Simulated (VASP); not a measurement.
# Bands of InBi along high-symmetry lines, by element

InBi (space group P4/nmm, No. 129); a = 4.868 Å and c = 4.640 Å. A PBEsol calculation by VASP (6 × 6 × 6 k-points). The size of the dots shows how much of each state lies on each element, as shares of the weight projected on atoms.

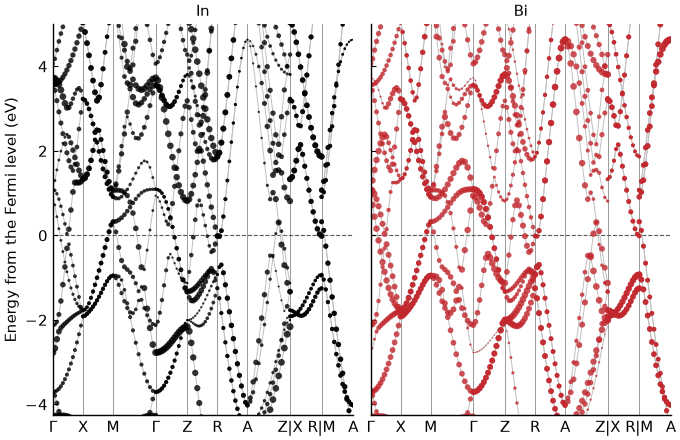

Within 0.3 eV of the Fermi level the states on these lines have 55 % of their weight on Bi and 45 % on In. No spin–orbit coupling is included, which for Bi and In changes the bands noticeably.

Measured cost: 73 s on 4 MPI ranks of AMD EPYC 7R43 (Zen 3), shared host (VASP, SCF and bands, PBEsol, InBi, 4 atoms, k-mesh 6×6×6, cutoff 400 eV).
